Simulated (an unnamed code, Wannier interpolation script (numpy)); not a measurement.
# AlIr: Hall response under strain, part 2 of 2

Aim: follow the Hall conductivities of AlIr as the cell is strained.

unnamed code; PBEsol, plane waves, spinors with spin–orbit coupling; Wannier interpolation.

So far. Step 7 (Sums over the zone): On the meshes from coarse to fine the spin Hall component z:xy at 300 K reads 129, 132 and 127 (hbar/e) S/cm. The last step changes it by about 4 %. Step 8 (The state with spin–orbit coupling, the unnamed code): The run, held to time reversal, converged; its Fermi energy lies at 18.20 eV on this program's zero.

## 9. The Wannier set

Level of this step: PBEsol plane-wave DFT on spinors with spin-orbit coupling, PAW potentials; Wannier functions (unnamed code).

The Wannier step is made anew for this run.

Trial orbitals: Al 3s, Al 3p, Ir 6s, Ir 6p and Ir 5d (26 spinor functions). The windows are counted from the Fermi energy of the run before: outer to 43.2 eV above it, frozen to 3.0 eV.

Input file input.yaml:

```yaml
crystal:
  lattice:
    - [3.02420584, 0.0, 0.0]
    - [0.0, 3.02420584, 0.0]
    - [0.0, 0.0, 3.02420584]
  atoms:
    - { symbol: Al, position: [0.0, 0.0, 0.0] }
    - { symbol: Ir, position: [0.5, 0.5, 0.5] }
kpoints:
  mp_grid: { grid: [7, 7, 7] }
scf:
  occupations: { method: fermi_dirac, width: 0.05 }
  n_extra_bands: 16
  max_iter: 120
hamiltonian:
  xc: pbesol
magnetization:
  noncollinear: true
  spin_orbit: true
checkpoint:
  read: ck
output:
  wannier:
    kmesh: [5, 5, 5]
    projections:
      - { species: Al, l: s, shell: 3 }
      - { species: Al, l: p, shell: 3 }
      - { species: Ir, l: s, shell: 6 }
      - { species: Ir, l: p, shell: 6 }
      - { species: Ir, l: d, shell: 5 }
    seedname: w
    disentanglement: { window: [6.02, 61.38], frozen_window: [6.02, 21.2] }
```

Run with:

```sh
> dft run input.yaml --threads 2 --pin off --max-ram 5120MiB --backend cpu --events-out ev --progress --plain --runs-dir out
```

Numbers of over 12 decimals in the logs are rounded to 6 here.

Output:

```text
[...]
Crystal: 2 atoms, lattice volume = 27.659 Å³
Basis set: ecut = 420 eV, 515 PW (Γ)
Bands: 36, of which v1, the nominal top of the filled ones, is band 20 counted from 1 (19 counted from 0)
Symmetry: 48 space group operations + 48 with time reversal
[...]
k-points: 20 of 343
Projection manifold: j_resolved (fully-relativistic pseudo-atomic orbitals)
[...]
k-point 0: bands = [... 16 lower, 16.2368, 16.2368, 16.9738, 16.9738, 21.6351, 21.6351, 22.6040, 22.6040, ... 12 higher]
  k-point 1: bands = [... 16 lower, 16.0358, 16.0358, 16.7502, 16.7502, 20.6717, 20.6717, 22.7514, 22.7514, ... 12 higher]
  k-point 2: bands = [... 16 lower, 15.3609, 15.3609, 16.7225, 16.7225, 18.8725, 18.8725, 24.3813, 24.3813, ... 12 higher]
  k-point 19: bands = [... 16 lower, 17.3701, 17.3701, 18.3615, 18.3615, 19.6502, 19.6502, 20.5033, 20.5033, ... 12 higher]
[key lines of the parts left out:]
SCF converged after 3 iterations
Magnetization: |M| = 0.0000 μB,  M = (+0.0000, +0.0000, +0.0000) μB
Free energy (F): -12356.623506 eV
Fermi energy:    18.195934 eV
```

The job ended after 14 s (2 threads of Arm Neoverse V1, shared host; peak memory 0.64 GiB; 25 s of CPU time).

The run wrote the overlaps, projections and energies for the next step.

## 10. Sums over the zone

The script again builds its own model from the overlaps and sums it.

Input file berry.in:

```
seed = w
model = projections
fermi_energy = 18.19597
temperature = 300
threads = 2
electrons = 12
meshes = 25 25 25  55 55 55  85 85 85
reduce_mesh = true
outer_window = 6.02 59.93
frozen_window = 6.02 21.20
subspace_iterations = 15
spread_steps = 150
start = atomic
broadening = 0.05
bands_file = bands.tsv
path = 0 0 0  0 0.5 0  0.5 0.5 0  0 0 0  0.5 0.5 0.5  0 0.5 0
check_window = 1.5
```

Run with:

```sh
> python berry.py berry.in
```

Output:

```text
Wannier interpolation of Berry-phase quantities

 bands 74, functions 26, k-points 125 (5 5 5), neighbours 6
 states in the outer window: 56 to 64; frozen: 12 to 16
 subspace: Omega_I = 21.2041 A^2 after 15 iterations; least singular value of the projections 9.04e-02; spread descent 49 steps; share on the trial orbitals 0.9839
 total spread 35.3211 A^2
   n      centre (A)                     spread (A^2)
   1    0.0000    0.0000    0.0000     1.2777
   2    0.0000    0.0000    0.0000     1.2777
   3    0.0000    0.0000    0.0000     1.3565
   4    0.0000    0.0000    0.0000     1.3565
   5    0.0000    0.0000    0.0000     1.3566
   6    0.0000    0.0000    0.0000     1.3566
[...]
sums are averaged over 96 operations of the point group (48 with time reversal)
 Fermi level of the model for 12 electrons at 300 K: 18.2026 eV (+7 meV from the typed one)

 bands on the path within 1.5 eV of the Fermi level: miss against the run's own, r.m.s. 42.0 meV, largest 260 meV (390 levels)
 model ready after 10 s

 anomalous Hall conductivity at the Fermi level (S/cm)
   mesh            T = 0: yz          zx          xy    |  T: yz          zx          xy       seconds   points summed
   25   25   25          0.0         0.0         0.0  |         0.0         0.0         0.0      10.2     15625
   55   55   55          0.0         0.0         0.0  |         0.0         0.0         0.0       4.7      7000
   85   85   85          0.0         0.0         0.0  |         0.0         0.0         0.0      13.6     20625
 mesh 25 25 25: spin Hall z:xy x:yz y:zx     275.9     275.9     275.9; orbital    1321.5    1321.5    1321.5; Nernst   0.000   0.000   0.000
 mesh 55 55 55: spin Hall z:xy x:yz y:zx     277.8     277.8     277.8; orbital    1322.3    1322.3    1322.3; Nernst   0.000   0.000   0.000
 mesh 85 85 85: spin Hall z:xy x:yz y:zx     278.7     278.7     278.7; orbital    1320.2    1320.2    1320.2; Nernst   0.000   0.000   0.000
 largest part removed by the averaging on the shifted mesh 25 25 25 (noise of model and mesh): ahc 0, shc 16, ohc 92

 at the Fermi level, T = 300 K: states below 12.000, density of states 0.420 /eV a cell
[...]
plasma energies xx yy zz (eV):    3.907    3.907    3.907
[...]
spin Hall conductivity ((hbar/e) S/cm); rows current, columns field
   x         0.0        0.0        0.0
             0.0        0.0      278.7
             0.0     -278.7        0.0
   y         0.0        0.0     -278.7
             0.0        0.0        0.0
           278.7        0.0        0.0
   z         0.0      278.7        0.0
          -278.7        0.0        0.0
             0.0        0.0        0.0
 orbital (atom-centred) Hall conductivity ((hbar/e) S/cm); rows current, columns field
   x         0.0        0.0        0.0
             0.0        0.0     1320.2
             0.0    -1320.2        0.0
   y         0.0        0.0    -1320.2
             0.0        0.0        0.0
          1320.2        0.0        0.0
   z         0.0     1320.2        0.0
         -1320.2        0.0        0.0
             0.0        0.0        0.0
[...]
done after 39 s
```

It took 39 s on 2 threads; peak memory 0.38 GiB.

The model follows the run's bands within 1.5 eV of the Fermi energy to 42 meV r.m.s. and 260 meV at worst, inside the 50 and 400 meV that were set as limits.

On the meshes from coarse to fine the spin Hall component z:xy at 300 K reads 276, 278 and 279 (hbar/e) S/cm. The last step changes it by under 1 %, so at the Fermi energy the sum has settled for this model.

## 11. The runs together

| run | spin Hall conductivity ((hbar/e) S/cm) | miss along the path near the Fermi energy, r.m.s. (eV) | core-minutes |
| --- | --- | --- | --- |
| unstrained | 237 | 0.0494 | 2.0 |
| axial strain +0.080 | 127 | 0.00466 | 2.9 |
| volume strain +0.030 | 279 | 0.0420 | 2.0 |

The runs together, line z:xy. Table of spin Hall conductivity, z:xy by shift of the Fermi energy, zero at the neutral filling; values in (hbar/e) S/cm:

| shift of the Fermi energy (eV) | unstrained | axial strain +0.080 | volume strain +0.030 |
| --- | --- | --- | --- |
| -1.4 | 133 | 146 | 163 |
| -1.2 | 106 | 71.5 | 131 |
| -1.0 | 89.3 | 62.7 | 114 |
| -0.8 | 86.4 | 52.8 | 112 |
| -0.6 | 105 | 47.6 | 134 |
| -0.4 | 179 | 14.9 | 217 |
| -0.2 | 313 | 82.6 | 349 |
| 0.0 | 237 | 127 | 279 |
| 0.2 | 158 | 122 | 215 |
| 0.4 | 108 | 88.3 | 195 |
| 0.6 | 74.2 | 49.6 | 205 |
| 0.8 | 83.9 | 9.4 | 162 |
| 1.0 | 80.3 | -17.8 | 125 |
| 1.2 | 56.1 | -22.7 | 84.3 |
| 1.4 | 14.2 | -114 | 22.9 |

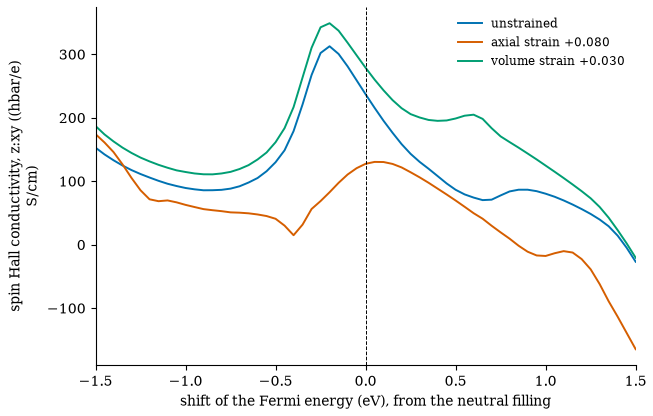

Spin Hall conductivity, z:xy, plotted against shift of the Fermi energy.

The three components z:xy, x:yz and y:zx, in (ħ/e) S/cm:

| run | z:xy | x:yz | y:zx |
| --- | --- | --- | --- |
| unstrained | 237 | 237 | 237 |
| axial strain +0.080 | 127 | 686 | 743 |
| volume strain +0.030 | 279 | 279 | 279 |

## 12. Outcome

```yaml
spin_hall_conductivity_z_xy_unstrained: 237 (hbar/e) S/cm
spin_hall_conductivity_z_xy_axial_strain_plus_0p080: 127 (hbar/e) S/cm
spin_hall_conductivity_z_xy_volume_strain_plus_0p030: 279 (hbar/e) S/cm
```

What this shows: The component that moves most, y:zx, spans 237 to 743 (ħ/e) S/cm over the 3 runs whose values stand, and z:xy spans 127 to 279. Atoms moved with the cell and were not relaxed. The key l_leaves_out is set in some of the runs alone, so the orbital Hall values in their logs rest on different operators. Some of the Wannier steps also ran the program's own minimisation, which adds to their cost and isn't used in the sums. Axial strain changes the main axis by the stated share at fixed volume. Only the intrinsic part is computed; wherever there are carriers, scattering adds side-jump and skew parts of either sign. The cell comes from a database of computed structures and need not be a phase that has been made.

[Logs and program files are shortened in this print: banners, set-up blocks, solver, clock and traceback lines can be left out without a mark of their own.]

[Logs are printed without paths, hosts, clocks, repeated set-up lines and the standing remarks that a program may print on its own settings, such as how far it seeks lower states.]

[Hosts, paths, dates, database ids (printed as entryN), source tags and the programs' standing remarks are cut or masked in the printed files.]

[Where a cell is said to come from a database of computed structures, the database is the Materials Project.]

[Lattice constants of own cells that a recipe calls measured were typed without a cited source.]
